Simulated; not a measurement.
LuBi: single-point calculation

System: LuBi (Fm-3m, 2 atoms in the cell).
Method: DFT, PBEsol, PAW with the program's default frozen-core files, scalar-relativistic; levels and slopes on a fine mesh, independent-particle optical spectra, no spin polarisation.

The structure derives from a Materials Project entry. It belongs to a series of runs on one base structure; here: PAW files in place of LAPW. Figures and captions count atoms from 1; the log counts them from 0 in places.

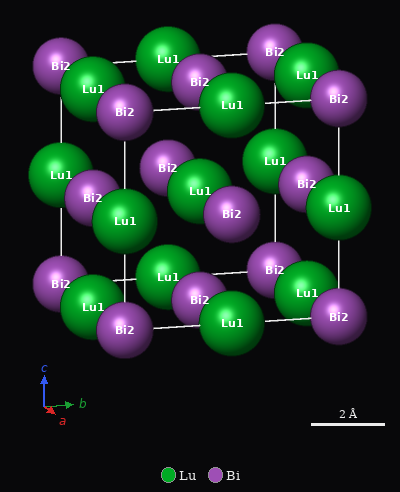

Fig. 1: The structure (spheres-only view of the cell 4 times as large as that of the calculation, set on its symmetry axes, seen slightly off an axis; atoms are numbered from 1 in the order of the input).

## Input
```yaml
crystal:
  lattice:
    - [0.0, 3.06631751745, 3.06631751745]
    - [3.06631751745, 0.0, 3.06631751745]
    - [3.06631751745, 3.06631751745, 0.0]
  atoms:
    - { symbol: Lu, position: [0.5, 0.5, 0.5] }
    - { symbol: Bi, position: [0.0, 0.0, 0.0] }
kpoints:
  mp_grid: { grid: [12, 12, 12] }
scf:
  occupations: { method: fermi_dirac, width: 0.1 }
hamiltonian:
  xc: pbesol
  pseudopotentials: { kind: paw }
output:
  forces: true
  stress: true
  eigenvalues: true
  eigenstates:
    nscf_kmesh: { grid: [16, 16, 16] }
    de_dk: true
    e_range: [-14, 14]
  optics:
    e_range: [0, 20]
    de: 0.2
    sigma: 0.25
    bands: { spectra_wanted_up_to: 20 }
    nscf_kmesh: { grid: [16, 16, 16] }
    drude_damping: 0.1
checkpoint:
  write: ck
  write_wavefunctions: false
```

Hardware: 1 thread of Arm Neoverse V1, 24 GiB of memory available, shared host.

Run as:
```bash
dft run input.yaml --threads 1 --pin off --max-ram 3072MiB --backend cpu --events-out ev --progress --plain --runs-dir out
```

## The program's output
```
Engine: dft, aarch64-unknown-linux-gnu
Pseudopotentials: kind: paw
Pseudopotential: Lu, paw, valence charge 25, recommended cutoff 420 eV (normal), Lu.paw
Pseudopotential: Bi, paw, valence charge 15, recommended cutoff 420 eV (normal), Bi.paw
Functional definition: PBEsol
  exchange = pbesol_x
  correlation = pbesol_c
Crystal: 2 atoms, lattice volume = 57.661 Å³
Basis set: ecut = 420 eV, 1139 PW (Γ), exchange–correlation on 60×60×60 points (8 copies of the dense FFT grid, shifted against one another)
Bands: 24, of which v1, the nominal top of the filled ones, is band 20 counted from 1 (19 counted from 0)
Symmetry: 48 space group operations
Space group: Fm-3m (ITA 225), of the structure as read, at distance tolerance 3.9e-5 Å
k-points: 72 of 1728
Non-local potential: Lu, projectors of the file, l = 0: 3, l = 1: 2, l = 2: 2, l = 3: 3
Non-local potential: Bi, projectors of the file, l = 0: 2, l = 1: 2, l = 2: 2, l = 3: 2
PAW form: soft (Blöchl's): semilocal exchange-correlation on the pseudo side does not see the compensation charge
PAW frozen core: Lu, regenerated for the run's functional, and the local potential with it (the file was generated under x = pbe(κ = 0.804, μ = 0.2195149727645171), c = pbe(β = 0.06672455060314922))
PAW frozen core: Bi, regenerated for the run's functional, and the local potential with it (the file was generated under x = pbe(κ = 0.804, μ = 0.2195149727645171), c = pbe(β = 0.06672455060314922))
PAW one-centre angular grid: Lu, 590 points (default); XC on 64 Gauss nodes
PAW one-centre angular grid: Bi, 590 points (default); XC on 64 Gauss nodes
Initial density: superposition of atomic densities (neutral atoms: chi_scale 0, normalization atom), corrected by the library's trained network
Initial wavefunctions: pseudopotential atomic-orbital guess
Functional: x = pbesol(κ = 0.804, μ = 0.12345679012345678), c = pbesol(β = 0.046)
SCF iter   1: F=—  HF=-26855.011563 eV  |F-HF|=—  |Δ(HF+E_count)|=         —  Δρ=2.01e-3  dr2=2.75e-3  ethr=1.77e-3  ⟨swp⟩=5.1  Hψ=8281  notcnv=0
preconditioner: auto → Kerker (q_TF=auto, 2.567 Å⁻¹)  [metal: Δε(μ)=0.153 eV  Ē_g=15.713 eV  σ=0.100 eV  W_gap=0.36  n_scr=14 (ndim 8)  ℏωp=30.1 eV  f_vac=0.000  D(μ)=0.29/eV (n_scr^D=0)]
SCF iter   2: F=—  HF=-26855.008240 eV  |F-HF|=—  |Δ(HF+E_count)|=   3.32e-3  Δρ=1.15e-3  dr2=1.08e-3  ethr=6.87e-6  ⟨swp⟩=3.1  Hψ=4630  notcnv=0
SCF iter   3: F=—  HF=-26855.008125 eV  |F-HF|=—  |Δ(HF+E_count)|=   1.15e-4  Δρ=3.66e-4  dr2=1.34e-4  ethr=2.70e-6  ⟨swp⟩=2.1  Hψ=2802  notcnv=0
SCF iter   4: F=—  HF=-26855.008128 eV  |F-HF|=—  |Δ(HF+E_count)|=   3.53e-6  Δρ=3.47e-4  dr2=5.22e-5  ethr=3.35e-7  ⟨swp⟩=3.2  Hψ=3896  notcnv=0
SCF iter   5: F=—  HF=-26855.008085 eV  |F-HF|=—  |Δ(HF+E_count)|=   4.34e-5  Δρ=1.03e-4  dr2=6.40e-6  ethr=1.31e-7  ⟨swp⟩=2.3  Hψ=3443  notcnv=0
SCF iter   6: F=—  HF=-26855.008075 eV  |F-HF|=—  |Δ(HF+E_count)|=   1.01e-5  Δρ=2.61e-5  dr2=4.56e-7  ethr=1.60e-8  ⟨swp⟩=2.1  Hψ=3150  notcnv=0
SCF iter   7: F=—  HF=-26855.008069 eV  |F-HF|=—  |Δ(HF+E_count)|=   5.50e-6  Δρ=9.93e-6  dr2=5.04e-8  ethr=1.14e-9  ⟨swp⟩=2.2  Hψ=3147  notcnv=0
SCF iter   8: F=—  HF=-26855.008069 eV  |F-HF|=—  |Δ(HF+E_count)|=   6.67e-8  Δρ=1.83e-6  dr2=2.97e-9  ethr=1.26e-10  ⟨swp⟩=2.9  Hψ=3640  notcnv=0
SCF iter   9: F=—  HF=-26855.008069 eV  |F-HF|=—  |Δ(HF+E_count)|=  6.40e-10  Δρ=4.65e-7  dr2=1.23e-10  ethr=7.42e-12  ⟨swp⟩=2.5  Hψ=3312  notcnv=0
SCF iter  10: F=-26855.008069 eV  HF=-26855.008069 eV  |F-HF|=3.64e-12  |Δ(HF+E_count)|=  1.56e-10  Δρ=7.46e-8  dr2=2.68e-12  ethr=1.00e-12  ⟨swp⟩=7.4  Hψ=13611  notcnv=0
SCF 1 converged in 10 iterations: F = -26855.008069 eV  dr2 = 2.68e-12
  greatest PAW one-centre occupation: 0.998 electrons in one spin orbital (limit 2), on the Lu atom at site 0 (counted from 0), in its partial waves of l = 0
```

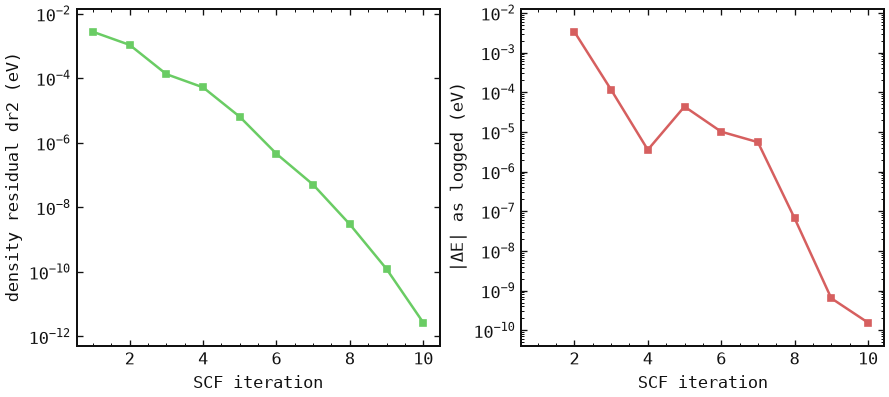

Fig. 2: Convergence of the self-consistent field: density residual dr2 and size of the energy change against the SCF iteration. The residual falls at every step.

```
NSCF: frozen V_eff on 145 k-points
Optics k sum: 0 of 145 k-points
Optics k sum: 8 of 145 k-points
Optics k sum: 15 of 145 k-points
Optics k sum: 22 of 145 k-points
Optics k sum: 29 of 145 k-points
Optics k sum: 37 of 145 k-points
Optics k sum: 44 of 145 k-points
Optics k sum: 51 of 145 k-points
Optics k sum: 58 of 145 k-points
Optics k sum: 66 of 145 k-points
Optics k sum: 73 of 145 k-points
Optics k sum: 80 of 145 k-points
Optics k sum: 87 of 145 k-points
Optics k sum: 95 of 145 k-points
Optics k sum: 102 of 145 k-points
Optics k sum: 109 of 145 k-points
Optics k sum: 116 of 145 k-points
Optics k sum: 124 of 145 k-points
Optics k sum: 131 of 145 k-points
Optics k sum: 138 of 145 k-points
Optics k sum: 145 of 145 k-points
Optics k sum: 0 of 145 k-points
Optics k sum: 8 of 145 k-points
Optics k sum: 15 of 145 k-points
Optics k sum: 22 of 145 k-points
Optics k sum: 29 of 145 k-points
Optics k sum: 37 of 145 k-points
Optics k sum: 44 of 145 k-points
Optics k sum: 51 of 145 k-points
Optics k sum: 58 of 145 k-points
Optics k sum: 66 of 145 k-points
Optics k sum: 73 of 145 k-points
Optics k sum: 80 of 145 k-points
Optics k sum: 87 of 145 k-points
Optics k sum: 95 of 145 k-points
Optics k sum: 102 of 145 k-points
Optics k sum: 109 of 145 k-points
Optics k sum: 116 of 145 k-points
Optics k sum: 124 of 145 k-points
Optics k sum: 131 of 145 k-points
Optics k sum: 138 of 145 k-points
Optics k sum: 145 of 145 k-points
NSCF: frozen V_eff on 145 k-points
output.optics: what the bands over the 59 summed would add to eps1, eps2 and the energy-loss function is held between a lower and an upper bound (6 Lanczos steps). eps1, eps2 and their loss function (loss_summed_bands) are given on every row as the summed bands alone make them. Along an axis, on a row where the two bounds hold the loss function to about 1 % of the greater of itself and 0.5 % of |1/eps|, its cell (loss_completed) is given, with the completed eps1 and eps2 that it is formed of (a cell that is left empty reads nan in the table and null in the record). The two bounds hold it so along every axis on all 100 rows up to 20.000 eV. The run works to bound the rows up to 20.000 eV and no higher ones: a peak of the loss function over that energy may be left empty with no warning. To have the run work for it, set output.optics.bands.spectra_wanted_up_to to a higher energy. perfect_screening_sum, loss_f_sum_n_eff and, beside carriers, perfect_screening_limit are those of loss_summed_bands: over the bounded function the two sums would run over rows that are not all bounded, and lack what the bands left out lay past the top of the energy grid. Bounded is said of the bands left out alone, which are those that the basis at basis.ecutwfc holds: it says nothing of that cutoff, of the k-point mesh, of what the sum inside its cells errs by (eps2_relative_error), of the factors of all_electron_strengths, nor of how far the SCF is converged. The bands left out are taken at the k-points, and what their mean over the points' cells stands off that by is in neither bound: the run's estimate of it, which the test of a row counts in, is 0.03 % of |eps| at the most among the values given; where the mean stood off by over 0.5 % the points' spread read 0.1 to 3 times that
SCF converged after 10 iterations
Free energy (F): -26855.008069 eV
Harris-Foulkes:  -26855.008069 eV  (|F-HF|=3.64e-12)
Internal energy: -26854.998087 eV  (E = F + TS)
E sigma→0 (E₀):  -26855.003078 eV
Entropy (-TS):   -0.009982 eV (-4.991 meV/atom)
Fermi energy:    13.122703 eV
--- Per-component energies (eV) ---
  E_band       = -86.784197
  E_kinetic    = 724.163797
  E_local      = -8496.863516  (includes V_loc(G=0)·N_el)
  E_nonlocal   = 1141.384360
  E_hartree    = 3442.163710
  E_xc         = -366.786006
  E_vxc        = -402.015371  (∫ρ·V_xc dr)
  E_paw        = -17765.514305  (= ΣΔE_a)
  E_vpaw       = 62.219529  (= ΣTr[D̂ρ^β])
  E_aug_tail   = -0.000426  (compensation charges beyond the density's cutoff)
  E_ewald      = -5534.827622
  E_core_change = 1.281920  (= ΣΔE_core)
  E_smearing   = -0.009982  (= −TS)
  E_closure    = -0.000000  (closes the sum)
  Σ components = -26855.008069   (vs F -26855.008069, Δ=0.00e0)
--- Forces (eV/Å), atoms counted from 1 ---
  atom   1  Lu     0.00000000    -0.00000000    -0.00000000
  atom   2  Bi    -0.00000000     0.00000000    -0.00000000
  max |Σ_I F_I| component: 1.37e-28 eV/Å
--- Stress (GPa, compression-positive) ---
       -0.004776       0.000000       0.000000
        0.000000      -0.004776      -0.000000
        0.000000      -0.000000      -0.004776
  P = ⅓ Tr σ = -0.0048 GPa (-0.048 kbar)
--- Band table (eV; the first three rows and the last of 72) ---
  k-point 0: bands = ["-43.6329", "-14.2984", "-14.2984", "-14.2984", "-9.0099", "-9.0099", "-8.9446", "-8.9446", "-8.9446", "1.3169", "7.5901", "7.5901", "7.5901", "7.5999", "7.6276", "7.6276", "7.6276", "14.0970", "14.0970", "14.0970", "14.2769", "14.2769", "14.2769", "15.1377"]
  k-point 1: bands = ["-43.6329", "-14.3025", "-14.3000", "-14.3000", "-9.0069", "-9.0069", "-8.9439", "-8.9436", "-8.9436", "1.3876", "7.5894", "7.5922", "7.5922", "7.6007", "7.6266", "7.6266", "7.6276", "12.8853", "13.4770", "13.4770", "14.4649", "14.4649", "14.5036", "15.7554"]
  k-point 2: bands = ["-43.6327", "-14.3137", "-14.3043", "-14.3043", "-8.9989", "-8.9989", "-8.9421", "-8.9409", "-8.9409", "1.5913", "7.5880", "7.5980", "7.5980", "7.6030", "7.6238", "7.6238", "7.6278", "11.4706", "12.7280", "12.7280", "14.5333", "14.6977", "14.6977", "16.8103"]
  k-point 71: bands = ["-43.6317", "-14.3315", "-14.3315", "-14.3315", "-9.0082", "-8.9750", "-8.9350", "-8.9350", "-8.9189", "2.6896", "7.6015", "7.6092", "7.6092", "7.6172", "7.6172", "7.6173", "7.6336", "10.2891", "10.2891", "10.3498", "15.4334", "15.5149", "15.5149", "16.8129"]
--- Fermi surface from the table of eigenstates, both spin states counted (twice the sheets' area in a run without spin) ---
  How far the three rows differ hints at the mesh's error and does not bound it.
  reading                E - E_F (eV)   area (Å⁻²)  resistivity times mean free path along x, y, z (Ω·m²), under one mean free path over the surface
  by tetrahedra                0.0385        5.935  5.1511e-15  5.1511e-15  5.1511e-15
  by the states' slopes        0.0232        6.346  4.8172e-15  4.8172e-15  4.8172e-15
  on every second point        0.0797        4.109  7.4397e-15  7.4397e-15  7.4397e-15
```

## Summary

| quantity | value |
| --- | --- |
| outcome | converged |
| space group (tolerance 0.01 Å) | Fm-3m (225) |
| electrons treated | 40 |
| free energy | −26855.0081 eV |
| Fermi energy | 13.123 eV |
| pressure | 0.00 GPa |
| largest force (length of the vector) | under 0.001 eV/Å |
| wall time | 2 min |
| peak memory | 1.5 GiB |

## Remarks

Warnings of the run: the optical spectrum is taken on partly filled bands. Spin–orbit coupling is left out, which matters for Bi.
